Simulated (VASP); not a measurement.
# Geometry relaxation of ZnSe (part 1 of 5)

System: ZnSe (slab, 10 atoms in the cell).
Method: Kohn-Sham DFT of a periodic cell, PBEsol, VASP PAW PBE potentials, recommended, no spin polarisation (VASP 6.6.1).

The structure derives from an entry of the Crystallography Open Database.

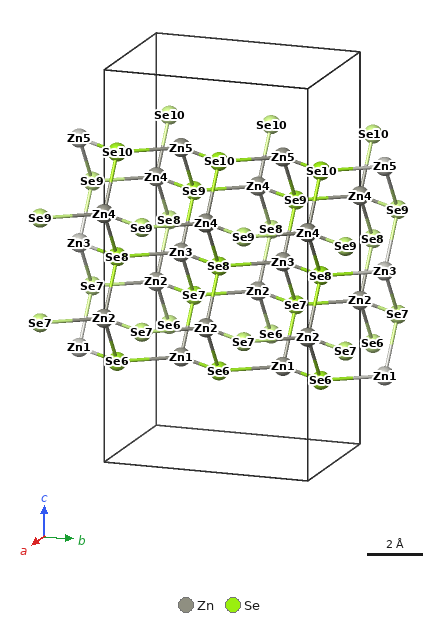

Fig. 1: The structure as given in the input (ball-and-stick view of the 1 × 2 repeat of the cell, with the vacuum cut short, seen slightly off an axis; neighbours outside the cell are drawn fainter; atoms are numbered from 1 in the order of the input). An atom can appear more than once, as a periodic image.

### INCAR
```
SYSTEM = ZnSe
PREC = Accurate
ENCUT = 520
EDIFF = 1E-6
ISMEAR = 0
SIGMA = 0.05
LREAL = .False.
LASPH = .True.
NELM = 60
ALGO = Fast
ISIF = 2
LWAVE = .False.
LCHARG = .False.
LDIPOL = .True.
IDIPOL = 3
DIPOL = 0.5 0.5 0.500
GGA = PS
IBRION = 2
NSW = 100
EDIFFG = -0.015
KPAR = 8
```

### KPOINTS
```
regular mesh
0
Gamma
  4 6 1
  0 0 0
```

### POSCAR
```
ZnSe
1.0
    5.6676000000      0.0000000000      0.0000000000
    0.0000000000      4.0075983930      0.0000000000
    0.0000000000      0.0000000000     24.0151967860
Zn Se
5 5
Direct
    0.5000000000      0.5000000000      0.3331224004
    0.0000000000      0.0000000000      0.4165612002
    0.5000000000      0.5000000000      0.5000000000
    0.0000000000      0.0000000000      0.5834387998
    0.5000000000      0.5000000000      0.6668775996
    0.7500000000      0.0000000000      0.3331224004
    0.2500000000      0.5000000000      0.4165612002
    0.7500000000      0.0000000000      0.5000000000
    0.2500000000      0.5000000000      0.5834387998
    0.7500000000      0.0000000000      0.6668775996
```

Machine: 8 threads of Intel Xeon (Sapphire Rapids), 176 GiB of memory available, shared host.

Launched with:
```bash
cat potpaw_PBE.64/Zn/POTCAR potpaw_PBE.64/Se/POTCAR > POTCAR
mpirun -np 8 vasp_std > vasp.out
```

### OSZICAR
```
N       E                     dE             d eps       ncg     rms          rms(c)
DAV:   1     0.621064849182E+03    0.62106E+03   -0.37399E+04  1312   0.148E+03
DAV:   2     0.466770505454E+02   -0.57439E+03   -0.55909E+03  1476   0.332E+02
DAV:   3    -0.300639448149E+02   -0.76741E+02   -0.76286E+02  1476   0.125E+02
DAV:   4    -0.337616374871E+02   -0.36977E+01   -0.36866E+01  1554   0.246E+01
DAV:   5    -0.338408495068E+02   -0.79212E-01   -0.79181E-01  1516   0.345E+00    0.102E+01
RMM:   6    -0.318235436403E+02    0.20173E+01   -0.59146E+00  1296   0.135E+01    0.816E+00
RMM:   7    -0.316156392284E+02    0.20790E+00   -0.17479E+00  1298   0.624E+00    0.289E+00
RMM:   8    -0.316280479890E+02   -0.12409E-01   -0.45902E-01  1313   0.251E+00    0.121E+00
RMM:   9    -0.316193491018E+02    0.86989E-02   -0.92340E-02  1296   0.200E+00    0.594E-01
RMM:  10    -0.316193294974E+02    0.19604E-04   -0.19599E-02  1303   0.878E-01    0.160E-01
RMM:  11    -0.316213711311E+02   -0.20416E-02   -0.54796E-03  1296   0.302E-01    0.147E-01
RMM:  12    -0.316211462828E+02    0.22485E-03   -0.16715E-03  1318   0.229E-01    0.373E-02
RMM:  13    -0.316212488150E+02   -0.10253E-03   -0.49628E-04  1316   0.799E-02    0.227E-02
RMM:  14    -0.316214137580E+02   -0.16494E-03   -0.10988E-04  1297   0.526E-02    0.242E-02
RMM:  15    -0.316214307758E+02   -0.17018E-04   -0.26629E-05  1347   0.210E-02    0.114E-02
RMM:  16    -0.316215098294E+02   -0.79054E-04   -0.24848E-05  1286   0.186E-02    0.463E-03
RMM:  17    -0.316215351682E+02   -0.25339E-04   -0.67721E-06   934   0.781E-03    0.578E-03
RMM:  18    -0.316215491880E+02   -0.14020E-04   -0.31230E-06   825   0.823E-03    0.176E-03
RMM:  19    -0.316215548148E+02   -0.56268E-05   -0.27504E-06   841   0.536E-03    0.285E-03
RMM:  20    -0.316215577783E+02   -0.29635E-05   -0.24233E-07   746   0.199E-03    0.136E-03
RMM:  21    -0.316215626920E+02   -0.49137E-05   -0.25902E-07   682   0.167E-03    0.768E-04
RMM:  22    -0.316215671548E+02   -0.44628E-05   -0.18817E-07   569   0.143E-03    0.623E-04
RMM:  23    -0.316215691694E+02   -0.20146E-05   -0.48157E-08   446   0.101E-03    0.569E-04
RMM:  24    -0.316215708318E+02   -0.16625E-05   -0.35493E-08   312   0.896E-04    0.222E-04
RMM:  25    -0.316215711627E+02   -0.33084E-06   -0.23401E-08   462   0.107E-03
   1 F= -.31621571E+02 E0= -.31621571E+02  d E =-.316216E+02
       N       E                     dE             d eps       ncg     rms          rms(c)
DAV:   1    -0.318637297877E+02   -0.24216E+00   -0.66916E+01  1326   0.354E+01    0.126E+00
RMM:   2    -0.319271306231E+02   -0.63401E-01   -0.71419E-01  1296   0.489E+00    0.573E-01
RMM:   3    -0.319324254323E+02   -0.52948E-02   -0.82572E-02  1299   0.149E+00    0.315E-01
RMM:   4    -0.319330737379E+02   -0.64831E-03   -0.14218E-02  1313   0.664E-01    0.308E-01
RMM:   5    -0.319329925431E+02    0.81195E-04   -0.44246E-03  1296   0.310E-01    0.792E-02
RMM:   6    -0.319331008428E+02   -0.10830E-03   -0.10515E-03  1299   0.172E-01    0.485E-02
RMM:   7    -0.319331778213E+02   -0.76978E-04   -0.27753E-04  1320   0.805E-02    0.193E-02
RMM:   8    -0.319332766425E+02   -0.98821E-04   -0.12834E-04  1296   0.448E-02    0.972E-03
RMM:   9    -0.319333073765E+02   -0.30734E-04   -0.21652E-05  1251   0.228E-02    0.368E-03
RMM:  10    -0.319333666387E+02   -0.59262E-04   -0.14592E-05  1114   0.128E-02    0.149E-03
RMM:  11    -0.319333837120E+02   -0.17073E-04   -0.38086E-06   857   0.627E-03    0.156E-03
RMM:  12    -0.319334015299E+02   -0.17818E-04   -0.26217E-06   819   0.352E-03    0.526E-04
RMM:  13    -0.319334078837E+02   -0.63538E-05   -0.73175E-07   719   0.207E-03    0.680E-04
RMM:  14    -0.319334127933E+02   -0.49097E-05   -0.74321E-07   472   0.156E-03    0.209E-04
RMM:  15    -0.319334132665E+02   -0.47312E-06   -0.84738E-08   316   0.101E-03
   2 F= -.31933413E+02 E0= -.31933413E+02  d E =-.311842E+00
       N       E                     dE             d eps       ncg     rms          rms(c)
DAV:   1    -0.314883373584E+02    0.44508E+00   -0.40958E+02  1314   0.998E+01    0.361E+00
RMM:   2    -0.321943322364E+02   -0.70599E+00   -0.77465E+00  1296   0.176E+01    0.169E+00
RMM:   3    -0.322391490380E+02   -0.44817E-01   -0.75037E-01  1299   0.499E+00    0.920E-01
RMM:   4    -0.322468835615E+02   -0.77345E-02   -0.10819E-01  1318   0.191E+00    0.909E-01
RMM:   5    -0.322466015669E+02    0.28199E-03   -0.24406E-02  1296   0.860E-01    0.395E-01
RMM:   6    -0.322474433926E+02   -0.84183E-03   -0.10788E-02  1296   0.490E-01    0.151E-01
RMM:   7    -0.322476042539E+02   -0.16086E-03   -0.19117E-03  1298   0.240E-01    0.740E-02
RMM:   8    -0.322479907240E+02   -0.38647E-03   -0.12675E-03  1296   0.131E-01    0.336E-02
RMM:   9    -0.322480586230E+02   -0.67899E-04   -0.17771E-04  1299   0.741E-02    0.133E-02
RMM:  10    -0.322482390779E+02   -0.18045E-03   -0.84592E-05  1302   0.360E-02    0.595E-03
RMM:  11    -0.322483081194E+02   -0.69041E-04   -0.27254E-05  1237   0.189E-02    0.614E-03
RMM:  12    -0.322483746338E+02   -0.66514E-04   -0.15317E-05  1060   0.123E-02    0.214E-03
RMM:  13    -0.322483981191E+02   -0.23485E-04   -0.33776E-06   844   0.579E-03    0.125E-03
RMM:  14    -0.322484259050E+02   -0.27786E-04   -0.42156E-06   842   0.379E-03    0.482E-04
RMM:  15    -0.322484309676E+02   -0.50626E-05   -0.52405E-07   655   0.183E-03    0.475E-04
RMM:  16    -0.322484342312E+02   -0.32636E-05   -0.44513E-07   414   0.134E-03    0.177E-04
RMM:  17    -0.322484348357E+02   -0.60446E-06   -0.11363E-07   301   0.103E-03
   3 F= -.32248435E+02 E0= -.32248435E+02  d E =-.626864E+00
       N       E                     dE             d eps       ncg     rms          rms(c)
DAV:   1    -0.322493824729E+02   -0.94824E-03   -0.48582E+00  1422   0.940E+00    0.271E-01
RMM:   2    -0.322524047140E+02   -0.30222E-02   -0.35091E-02  1296   0.896E-01    0.113E-01
RMM:   3    -0.322527722126E+02   -0.36750E-03   -0.47067E-03  1298   0.333E-01    0.840E-02
RMM:   4    -0.322528004742E+02   -0.28262E-04   -0.83175E-04  1310   0.151E-01    0.749E-02
RMM:   5    -0.322527924657E+02    0.80086E-05   -0.32747E-04  1296   0.792E-02    0.186E-02
RMM:   6    -0.322527990462E+02   -0.65806E-05   -0.57855E-05  1300   0.376E-02    0.117E-02
RMM:   7    -0.322528060597E+02   -0.70135E-05   -0.20510E-05  1253   0.194E-02    0.266E-03
RMM:   8    -0.322528121866E+02   -0.61269E-05   -0.59166E-06  1045   0.101E-02    0.273E-03
RMM:   9    -0.322528161729E+02   -0.39863E-05   -0.13307E-06   781   0.499E-03    0.751E-04
RMM:  10    -0.322528206918E+02   -0.45189E-05   -0.59768E-07   759   0.280E-03    0.415E-04
RMM:  11    -0.322528219173E+02   -0.12255E-05   -0.14468E-07   599   0.151E-03    0.301E-04
RMM:  12    -0.322528236529E+02   -0.17356E-05   -0.99094E-08   356   0.103E-03    0.107E-04
RMM:  13    -0.322528243472E+02   -0.69433E-06   -0.39220E-08   277   0.868E-04
   4 F= -.32252824E+02 E0= -.32252824E+02  d E =-.631253E+00
       N       E                     dE             d eps       ncg     rms          rms(c)
DAV:   1    -0.323630549089E+02   -0.11023E+00   -0.10421E+02  1314   0.468E+01    0.114E+00
RMM:   2    -0.324473180225E+02   -0.84263E-01   -0.92454E-01  1296   0.617E+00    0.549E-01
RMM:   3    -0.324544447974E+02   -0.71268E-02   -0.97122E-02  1302   0.160E+00    0.344E-01
RMM:   4    -0.324555475153E+02   -0.11027E-02   -0.14520E-02  1318   0.690E-01    0.289E-01
RMM:   5    -0.324554865259E+02    0.60989E-04   -0.39771E-03  1296   0.336E-01    0.855E-02
RMM:   6    -0.324555973593E+02   -0.11083E-03   -0.11626E-03  1296   0.174E-01    0.404E-02
RMM:   7    -0.324555839730E+02    0.13386E-04   -0.26511E-04  1299   0.835E-02    0.163E-02
RMM:   8    -0.324556161485E+02   -0.32176E-04   -0.16700E-04  1298   0.484E-02    0.948E-03
RMM:   9    -0.324556212586E+02   -0.51101E-05   -0.23214E-05  1295   0.255E-02    0.438E-03
RMM:  10    -0.324556357409E+02   -0.14482E-04   -0.80323E-06  1151   0.125E-02    0.183E-03
RMM:  11    -0.324556413280E+02   -0.55871E-05   -0.23961E-06   804   0.607E-03    0.199E-03
RMM:  12    -0.324556476515E+02   -0.63235E-05   -0.13197E-06   794   0.375E-03    0.403E-04
RMM:  13    -0.324556500495E+02   -0.23980E-05   -0.37852E-07   681   0.190E-03    0.464E-04
RMM:  14    -0.324556527782E+02   -0.27286E-05   -0.43426E-07   557   0.147E-03    0.246E-04
RMM:  15    -0.324556532635E+02   -0.48527E-06   -0.94662E-08   324   0.952E-04
   5 F= -.32455653E+02 E0= -.32455653E+02  d E =-.202829E+00
       N       E                     dE             d eps       ncg     rms          rms(c)
DAV:   1    -0.317751297701E+02    0.68052E+00   -0.50633E+02  1314   0.117E+02    0.300E+00
RMM:   2    -0.325710868472E+02   -0.79596E+00   -0.84713E+00  1296   0.187E+01    0.147E+00
RMM:   3    -0.326233502687E+02   -0.52263E-01   -0.74283E-01  1302   0.487E+00    0.897E-01
RMM:   4    -0.326319761554E+02   -0.86259E-02   -0.97321E-02  1322   0.190E+00    0.778E-01
RMM:   5    -0.326319846961E+02   -0.85407E-05   -0.21486E-02  1296   0.872E-01    0.306E-01
RMM:   6    -0.326327020403E+02   -0.71734E-03   -0.77788E-03  1296   0.436E-01    0.119E-01
RMM:   7    -0.326324886915E+02    0.21335E-03   -0.14139E-03  1296   0.205E-01    0.561E-02
RMM:   8    -0.326325576624E+02   -0.68971E-04   -0.12058E-03  1296   0.121E-01    0.239E-02
RMM:   9    -0.326325609966E+02   -0.33342E-05   -0.15309E-04  1297   0.696E-02    0.998E-03
RMM:  10    -0.326325972871E+02   -0.36290E-04   -0.41900E-05  1325   0.302E-02    0.603E-03
RMM:  11    -0.326326106214E+02   -0.13334E-04   -0.13051E-05  1213   0.161E-02    0.595E-03
RMM:  12    -0.326326203512E+02   -0.97299E-05   -0.36881E-06   895   0.862E-03    0.240E-03
RMM:  13    -0.326326287901E+02   -0.84389E-05   -0.28076E-06   844   0.489E-03    0.110E-03
RMM:  14    -0.326326320333E+02   -0.32431E-05   -0.47412E-07   720   0.238E-03    0.957E-04
RMM:  15    -0.326326351835E+02   -0.31502E-05   -0.58152E-07   747   0.217E-03    0.273E-04
RMM:  16    -0.326326357827E+02   -0.59919E-06   -0.70973E-08   301   0.911E-04
   6 F= -.32632636E+02 E0= -.32632636E+02  d E =-.379811E+00
       N       E                     dE             d eps       ncg     rms          rms(c)
DAV:   1    -0.326135992588E+02    0.19036E-01   -0.40283E+01  1356   0.285E+01    0.122E+00
RMM:   2    -0.326495120383E+02   -0.35913E-01   -0.42251E-01  1296   0.372E+00    0.385E-01
RMM:   3    -0.326525434550E+02   -0.30314E-02   -0.53114E-02  1296   0.119E+00    0.248E-01
RMM:   4    -0.326528002128E+02   -0.25676E-03   -0.90210E-03  1305   0.555E-01    0.212E-01
RMM:   5    -0.326525713962E+02    0.22882E-03   -0.26598E-03  1296   0.243E-01    0.523E-02
RMM:   6    -0.326525986028E+02   -0.27207E-04   -0.66625E-04  1314   0.126E-01    0.280E-02
RMM:   7    -0.326526041866E+02   -0.55839E-05   -0.17190E-04  1340   0.618E-02    0.156E-02
RMM:   8    -0.326526097693E+02   -0.55827E-05   -0.76887E-05  1300   0.356E-02    0.615E-03
RMM:   9    -0.326526125772E+02   -0.28078E-05   -0.12422E-05  1296   0.199E-02    0.276E-03
RMM:  10    -0.326526188210E+02   -0.62438E-05   -0.42978E-06   974   0.906E-03    0.109E-03
RMM:  11    -0.326526211011E+02   -0.22801E-05   -0.98677E-07   759   0.428E-03    0.920E-04
RMM:  12    -0.326526246473E+02   -0.35462E-05   -0.50603E-07   756   0.236E-03    0.546E-04
RMM:  13    -0.326526263817E+02   -0.17344E-05   -0.34611E-07   693   0.166E-03    0.667E-04
RMM:  14    -0.326526269611E+02   -0.57940E-06   -0.93733E-08   353   0.102E-03
   7 F= -.32652627E+02 E0= -.32652627E+02  d E =-.199912E-01
       N       E                     dE             d eps       ncg     rms          rms(c)
DAV:   1    -0.326544464864E+02   -0.18201E-02   -0.38253E+00  1344   0.868E+00    0.359E-01
RMM:   2    -0.326573620723E+02   -0.29156E-02   -0.35529E-02  1296   0.958E-01    0.130E-01
RMM:   3    -0.326576375217E+02   -0.27545E-03   -0.47606E-03  1296   0.353E-01    0.731E-02
RMM:   4    -0.326576531343E+02   -0.15613E-04   -0.86476E-04  1303   0.168E-01    0.662E-02
RMM:   5    -0.326576282560E+02    0.24878E-04   -0.26027E-04  1296   0.758E-02    0.151E-02
RMM:   6    -0.326576324146E+02   -0.41586E-05   -0.58158E-05  1313   0.365E-02    0.876E-03
RMM:   7    -0.326576368924E+02   -0.44778E-05   -0.15870E-05  1286   0.181E-02    0.297E-03
RMM:   8    -0.326576417168E+02   -0.48244E-05   -0.52119E-06  1051   0.991E-03    0.208E-03
RMM:   9    -0.326576444282E+02   -0.27114E-05   -0.96295E-07   759   0.454E-03    0.778E-04
RMM:  10    -0.326576493204E+02   -0.48921E-05   -0.38325E-07   754   0.250E-03    0.515E-04
RMM:  11    -0.326576500786E+02   -0.75819E-06   -0.83210E-08   548   0.136E-03
   8 F= -.32657650E+02 E0= -.32657650E+02  d E =-.250143E-01
       N       E                     dE             d eps       ncg     rms          rms(c)
DAV:   1    -0.326632691087E+02   -0.56198E-02   -0.34081E+00  1308   0.818E+00    0.287E-01
RMM:   2    -0.326659972273E+02   -0.27281E-02   -0.31558E-02  1296   0.782E-01    0.103E-01
RMM:   3    -0.326664259978E+02   -0.42877E-03   -0.43143E-03  1306   0.295E-01    0.727E-02
RMM:   4    -0.326664590896E+02   -0.33092E-04   -0.68752E-04  1311   0.127E-01    0.571E-02
RMM:   5    -0.326664624537E+02   -0.33642E-05   -0.20897E-04  1296   0.670E-02    0.117E-02
RMM:   6    -0.326664659073E+02   -0.34536E-05   -0.38055E-05  1302   0.311E-02    0.881E-03
RMM:   7    -0.326664658104E+02    0.96892E-07   -0.14749E-05  1253   0.164E-02    0.229E-03
RMM:   8    -0.326664665866E+02   -0.77624E-06   -0.33559E-06   876   0.819E-03
   9 F= -.32666467E+02 E0= -.32666467E+02  d E =-.881651E-02
       N       E                     dE             d eps       ncg     rms          rms(c)
DAV:   1    -0.326655650723E+02    0.90074E-03   -0.78475E+00  1308   0.124E+01    0.447E-01
RMM:   2    -0.326719550725E+02   -0.63900E-02   -0.73604E-02  1296   0.124E+00    0.154E-01
RMM:   3    -0.326729382009E+02   -0.98313E-03   -0.99572E-03  1305   0.448E-01    0.112E-01
RMM:   4    -0.326730092461E+02   -0.71045E-04   -0.15600E-03  1310   0.193E-01    0.832E-02
RMM:   5    -0.326730175055E+02   -0.82594E-05   -0.46608E-04  1296   0.100E-01    0.166E-02
RMM:   6    -0.326730247260E+02   -0.72204E-05   -0.86731E-05  1311   0.470E-02    0.126E-02
RMM:   7    -0.326730247214E+02    0.45275E-08   -0.29676E-05  1311   0.239E-02    0.417E-03
RMM:   8    -0.326730262373E+02   -0.15158E-05   -0.82017E-06  1142   0.124E-02    0.235E-03
RMM:   9    -0.326730273452E+02   -0.11080E-05   -0.15176E-06   781   0.595E-03    0.951E-04
RMM:  10    -0.326730281905E+02   -0.84528E-06   -0.56874E-07   756   0.335E-03
  10 F= -.32673028E+02 E0= -.32673028E+02  d E =-.153781E-01
       N       E                     dE             d eps       ncg     rms          rms(c)
DAV:   1    -0.326727825007E+02    0.24484E-03   -0.64190E-01  1398   0.355E+00    0.121E-01
RMM:   2    -0.326732915909E+02   -0.50909E-03   -0.59052E-03  1296   0.332E-01    0.467E-02
RMM:   3    -0.326733738112E+02   -0.82220E-04   -0.81560E-04  1306   0.129E-01    0.317E-02
RMM:   4    -0.326733818247E+02   -0.80135E-05   -0.13478E-04  1313   0.573E-02    0.268E-02
RMM:   5    -0.326733834108E+02   -0.15861E-05   -0.42044E-05  1290   0.300E-02    0.544E-03
RMM:   6    -0.326733842049E+02   -0.79410E-06   -0.71455E-06  1126   0.136E-02
  11 F= -.32673384E+02 E0= -.32673384E+02  d E =-.157341E-01
       N       E                     dE             d eps       ncg     rms          rms(c)
DAV:   1    -0.326767866204E+02   -0.34032E-02   -0.45478E+00  1296   0.955E+00    0.276E-01
RMM:   2    -0.326794860848E+02   -0.26995E-02   -0.30955E-02  1296   0.838E-01    0.900E-02
RMM:   3    -0.326798968369E+02   -0.41075E-03   -0.43812E-03  1302   0.315E-01    0.733E-02
RMM:   4    -0.326799246252E+02   -0.27788E-04   -0.69779E-04  1318   0.144E-01    0.543E-02
RMM:   5    -0.326799197667E+02    0.48584E-05   -0.21219E-04  1296   0.722E-02    0.132E-02
RMM:   6    -0.326799217716E+02   -0.20049E-05   -0.38617E-05  1300   0.331E-02    0.876E-03
RMM:   7    -0.326799204749E+02    0.12967E-05   -0.15321E-05  1277   0.176E-02    0.328E-03
RMM:   8    -0.326799214073E+02   -0.93238E-06   -0.52836E-06  1004   0.947E-03
  12 F= -.32679921E+02 E0= -.32679921E+02  d E =-.653720E-02
       N       E                     dE             d eps       ncg     rms          rms(c)
DAV:   1    -0.326795259115E+02    0.39456E-03   -0.63365E+00  1296   0.113E+01    0.328E-01
RMM:   2    -0.326833031191E+02   -0.37772E-02   -0.43273E-02  1296   0.101E+00    0.107E-01
RMM:   3    -0.326838718535E+02   -0.56873E-03   -0.61030E-03  1302   0.372E-01    0.869E-02
```

Run time: the PBEsol relaxation behind this (10 atoms in its input) took 22 min (wall time) on 8 MPI ranks of Intel Xeon Platinum 8488C (Sapphire Rapids). The machine was shared with other jobs, which can slow a run.
